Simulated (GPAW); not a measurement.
Consider BaF2 (Frankdicksonite, Fm-3m).

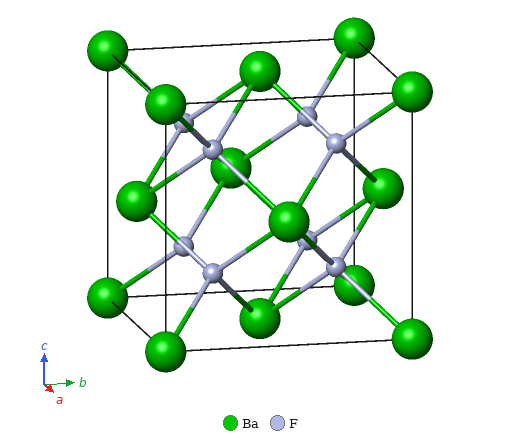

The structure (barium green, fluorine light blue). Some periodic images of atoms are drawn too.

```xyz
3
Lattice="0.0000 3.1000 3.1000 3.1000 0.0000 3.1000 3.1000 3.1000 0.0000" Properties=species:S:1:pos:R:3 pbc="T T T"
Ba    0.0000    0.0000    0.0000
F     4.6501    4.6501    4.6501
F     1.5500    1.5500    1.5500
```

Absorber: atom 2, with 4 Ba at 2.68 Å (tetrahedral, site symmetry -43m). Method: GPAW, PBE, full core hole (charged cell), 18-atom cell with 7.6 Å between holes, 3×2×3 k points, dipole transitions, Gaussian full width 0.9 eV up to 4 eV, rising linearly to 3.5 eV at 25 eV.

Question: Predict the near-edge structure at the F K edge.

Main maxima up to 24 eV above the zero (height): 0.9 eV (2.01), 4.3 eV (2.29), 7.5 eV (0.93), 10.7 eV (0.75), 14.8 eV (1.09) and 18.0 eV (1.21). A K edge sees empty p states on the absorber. The total-energy difference plus the lowest empty eigenvalue puts the zero at 695.30 eV. One term is added: -9.97 eV, since the hole is spin-paired here and a spin-polarised one costs that much less in the free atom (computed apart). The photon energy is then 685.33 eV. The functional and the charged cell's background leave an error of a few eV in such absolute values.

The F K spectrum (energy from the lowest empty level; intensity scaled to a mean of 1 over the first 20 eV):

```
E (eV)  intensity
  -2.0       0.00
  -0.5       0.01
   1.0       1.97
   2.5       1.11
   4.0       2.07
   5.5       0.37
   7.0       0.80
   8.5       0.80
  10.0       0.71
  11.5       0.68
  13.0       0.82
  14.5       1.08
  16.0       1.01
  17.5       1.17
  19.0       1.04
  20.5       0.63
  22.0       0.70
  23.5       1.04
  25.0       1.15
  26.5       1.02
  28.0       1.11
  29.5       1.25
  31.0       1.05
```

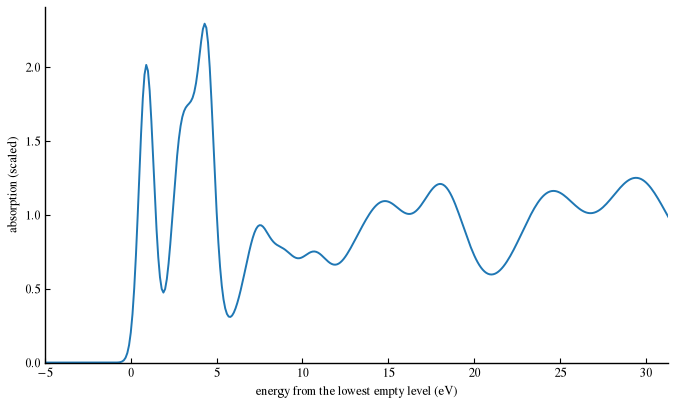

The F K edge.

The mesh is coarse (0.44 Å⁻¹ between points), so small maxima may be mesh ripples. The structure is a published determination, not relaxed.

Measured cost of the runs behind these results (GPAW, PBE, BaF2, cutoff 500 eV), all on 4 MPI ranks of Arm Neoverse V2, shared host:

| run | atoms | k-mesh | spectrum's k-mesh | empty bands | core hole | wall time |
| --- | --- | --- | --- | --- | --- | --- |
| SCF | 3 | 7×7×7 | – | – | – | 6.9 s |
| core-level spectrum | 18 | 2×2×2 | 3×2×3 | 215 | FCH | 4.3 min |

[Banner, clock and machine lines of the logs are left out without a mark of their own.]

[Logs are printed without paths, hosts, clocks, repeated set-up lines and the standing remarks that a program may print on its own settings, such as how far it seeks lower states.]

[Hosts, paths, dates, database ids (printed as entryN), source tags and the programs' standing remarks are cut or masked in the printed files.]

[Lists of maxima count a maximum above −3 eV only where it reaches 4 % of the highest in the window and stands out from its surroundings by 2 % of it (1.5 % where it reaches 55 %); shoulders and weaker maxima are passed over, and of the rest the first, up to two pre-edge ones and the few strongest are named.]
